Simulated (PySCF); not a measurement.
AlClOF (charge +1): single-point calculation

- system: AlClOF, charge +1
- method: wB97X/6-311+G**, RKS (PySCF 2.14.0)

The geometry is that of the parent species in another charge or spin state. The geometry comes from this level: PBE0-D4/def2-TZVP.

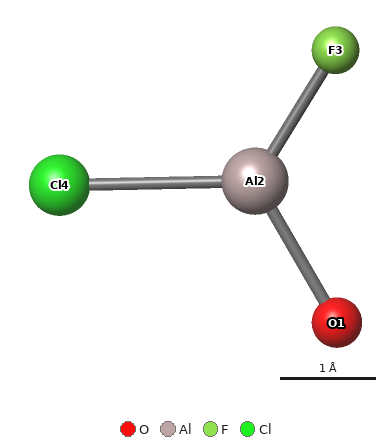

Fig. 1: The input geometry (ball-and-stick view, seen on its broad side; atoms are numbered from 1 in the order of the input). Sticks mark near contacts. Bond lengths as drawn: Al–Cl 2.06 Å, Al–F 1.63 Å and Al–O 1.72 Å.

## Input file (job.py)
```python
from pyscf import gto, dft

mol = gto.Mole()
mol.atom = '''
O        0.993300       0.591700       1.294800
Al       0.061900      -0.095200       0.016700
F        0.278100      -1.671200      -0.348900
Cl      -1.277700       1.114400      -0.982900
'''
mol.basis = '6-311+g**'
mol.verbose = 4
mol.spin = 0
mol.max_memory = 1860
mol.charge = 1
mol.build()

myscf = dft.RKS(mol, xc='wb97x')
myscf.grids.level = 5
myscf.conv_tol = 1e-10
myscf.kernel()
if not myscf.converged:
    myscf = myscf.newton().run(myscf.mo_coeff, myscf.mo_occ)

e_final = myscf.e_tot
print('E(%s) = %.9f' % ('WB97X', e_final))
```

Command:
```bash
OMP_NUM_THREADS=1 python job.py
```

## The program's output
```
[file] SyntaxWarning: invalid escape sequence '\W'
  S = {(paw_set(r)[0], bool(re.search(r"spin_orbit\W+true|paw_fr", str((r.get("files") or {}).get("input") or "")) or re.search("(?i)spin.orbit\W+(value\W+)?(true|yes)|value\W+spin-orbit", json.dumps(r.get("inputs"), default=str)))) for r in records}

PySCF version 2.14.0

[INPUT] num. atoms = 4
[INPUT] num. electrons = 46
[INPUT] charge = 1
[INPUT] spin (= nelec alpha-beta = 2S) = 0
[INPUT] symmetry False subgroup None
[INPUT] Mole.unit = angstrom
[INPUT] Symbol           X                Y                Z      unit          X                Y                Z       unit  Magmom
[INPUT]  1 O      0.993300000000   0.591700000000   1.294800000000 AA    1.877064959530   1.118150947905   2.446817386087 Bohr   0.0
[INPUT]  2 Al     0.061900000000  -0.095200000000   0.016700000000 AA    0.116974047111  -0.179901927059   0.031558426280 Bohr   0.0
[INPUT]  3 F      0.278100000000  -1.671200000000  -0.348900000000 AA    0.525532835242  -3.158110299373  -0.659325444861 Bohr   0.0
[INPUT]  4 Cl    -1.277700000000   1.114400000000  -0.982900000000 AA   -2.414503069357   2.105910793215  -1.857411807835 Bohr   0.0

nuclear repulsion = 186.705653654971
number of shells = 48
number of NR pGTOs = 171
number of NR cGTOs = 104
basis = 6-311+g**
ecp = {}

******** <class 'pyscf.dft.rks.RKS'> ********
method = RKS
initial guess = minao
damping factor = 0
level_shift factor = 0
DIIS = <class 'pyscf.scf.diis.CDIIS'>
diis_start_cycle = 1
diis_space = 8
diis_damp = 0
SCF conv_tol = 1e-10
SCF conv_tol_grad = None
SCF max_cycles = 50
direct_scf = True
direct_scf_tol = 1e-13
XC library pyscf.dft.libxc version 7.0.0
    S. Lehtola, C. Steigemann, M. J.T. Oliveira, and M. A.L. Marques.,  SoftwareX 7, 1–5 (2018)
XC functionals = wb97x
radial grids:
    Treutler-Ahlrichs [JCP 102, 346 (1995); DOI:10.1063/1.469408] (M4) radial grids

becke partition: Becke, JCP 88, 2547 (1988); DOI:10.1063/1.454033
pruning grids: <function nwchem_prune>
grids dens level: 5
symmetrized grids: False
atomic radii adjust function: <function treutler_atomic_radii_adjust>
small_rho_cutoff = 0
Set gradient conv threshold to 1e-05
Initial guess from minao.
tot grids = 172952
init E= -877.746839028228
  HOMO = -0.450618532941229  LUMO = -0.440765577396575  gap/eV = 0.26811
cycle= 1 E= -877.161764402182  delta_E= 0.585  |g|= 0.736  |ddm|= 2.03
  HOMO = -0.607977592053639  LUMO = -0.499017988967111  gap/eV = 2.96494
cycle= 2 E= -877.100054477526  delta_E= 0.0617  |g|= 1.06  |ddm|= 1.32
  HOMO = -0.727490444552029  LUMO = -0.541222892388106  gap/eV = 5.06860
cycle= 3 E= -877.289407647404  delta_E= -0.189  |g|= 0.105  |ddm|= 0.654
  HOMO = -0.716345171224077  LUMO = -0.504330869357446  gap/eV = 5.76920
cycle= 4 E= -877.289575498934  delta_E= -0.000168  |g|= 0.116  |ddm|= 0.159
  HOMO = -0.710900528211178  LUMO = -0.512466159246856  gap/eV = 5.39967
cycle= 5 E= -877.292671851098  delta_E= -0.0031  |g|= 0.0307  |ddm|= 0.0932
  HOMO = -0.711006156833508  LUMO = -0.509141892076968  gap/eV = 5.49301
cycle= 6 E= -877.293057419046  delta_E= -0.000386  |g|= 0.011  |ddm|= 0.0399
  HOMO = -0.710643006555835  LUMO = -0.509632082014974  gap/eV = 5.46979
cycle= 7 E= -877.293191473051  delta_E= -0.000134  |g|= 0.00777  |ddm|= 0.0211
  HOMO = -0.709535461468992  LUMO = -0.509877368890471  gap/eV = 5.43297
cycle= 8 E= -877.29329351587  delta_E= -0.000102  |g|= 0.00365  |ddm|= 0.0209
  HOMO = -0.709287867168228  LUMO = -0.510296492592502  gap/eV = 5.41483
cycle= 9 E= -877.293353490012  delta_E= -6e-05  |g|= 0.00258  |ddm|= 0.0199
  HOMO = -0.708834436758218  LUMO = -0.510121031573178  gap/eV = 5.40727
cycle= 10 E= -877.293379849461  delta_E= -2.64e-05  |g|= 0.00144  |ddm|= 0.0165
  HOMO = -0.708727350936836  LUMO = -0.509983707720878  gap/eV = 5.40809
cycle= 11 E= -877.29338546141  delta_E= -5.61e-06  |g|= 0.000343  |ddm|= 0.00868
  HOMO = -0.708646738497964  LUMO = -0.509965940875418  gap/eV = 5.40638
cycle= 12 E= -877.293385952321  delta_E= -4.91e-07  |g|= 0.000259  |ddm|= 0.00254
  HOMO = -0.708660414494357  LUMO = -0.509958853322615  gap/eV = 5.40694
cycle= 13 E= -877.293386077589  delta_E= -1.25e-07  |g|= 0.000105  |ddm|= 0.000964
  HOMO = -0.708650118947062  LUMO = -0.509951603633283  gap/eV = 5.40686
cycle= 14 E= -877.29338611687  delta_E= -3.93e-08  |g|= 7.47e-05  |ddm|= 0.000667
  HOMO = -0.708643945205692  LUMO = -0.509955850763845  gap/eV = 5.40658
cycle= 15 E= -877.293386125692  delta_E= -8.82e-09  |g|= 2.64e-05  |ddm|= 0.000285
  HOMO = -0.708642655264829  LUMO = -0.509956240679188  gap/eV = 5.40653
cycle= 16 E= -877.293386126971  delta_E= -1.28e-09  |g|= 1e-05  |ddm|= 0.000121
  HOMO = -0.708641781873189  LUMO = -0.50995412486256  gap/eV = 5.40657
cycle= 17 E= -877.293386127147  delta_E= -1.76e-10  |g|= 4.29e-06  |ddm|= 4e-05
  HOMO = -0.708641609400537  LUMO = -0.509954493817162  gap/eV = 5.40655
cycle= 18 E= -877.293386127185  delta_E= -3.8e-11  |g|= 2.38e-06  |ddm|= 1.59e-05
  HOMO = -0.708641482094114  LUMO = -0.509953862245695  gap/eV = 5.40657
```

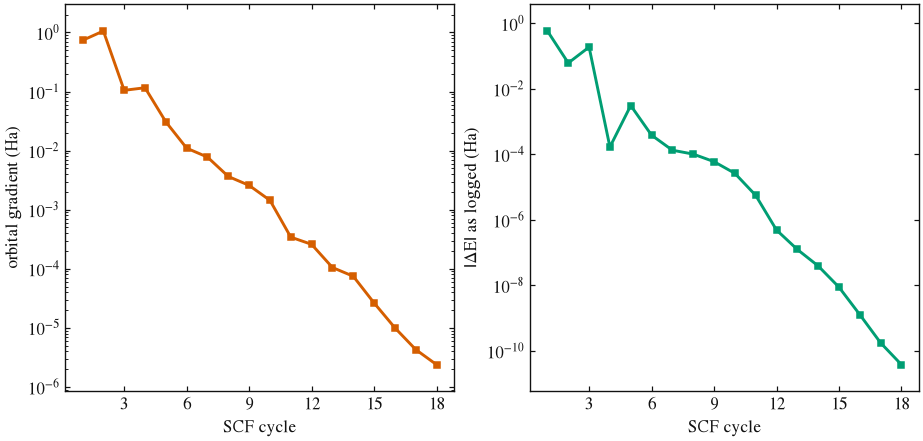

Fig. 2: Convergence of the self-consistent field: orbital gradient and size of the energy change against the SCF cycle. The residual falls almost steadily, with no more than small rises.

```
Extra cycle  E= -877.293386127186  delta_E= -1.14e-12  |g|= 3.1e-06  |ddm|= 5.22e-06
converged SCF energy = -877.293386127186
E(WB97X) = -877.293386127
```

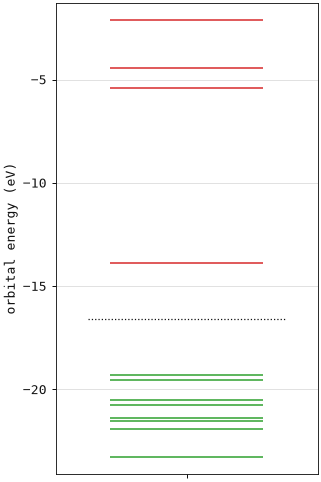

Fig. 3: Orbital energies near the frontier; the dotted line parts filled from empty levels, and levels within 0.02 eV of each other stand side by side. Highest filled −19.28 eV, lowest empty −13.88 eV, 5.40 eV apart.

## Results in brief

```tsv
quantity	value
outcome	converged
total energy	−877.293386 hartree
basis functions	104
HOMO	−19.28 eV
LUMO	−13.88 eV
hardware	1 thread of Arm Neoverse V1, 112 GiB of memory available, shared host
wall time	36 s
peak memory	0.53 GiB
```

## Notes

Further notes kept with the run: dipole of an ion depends on the origin.
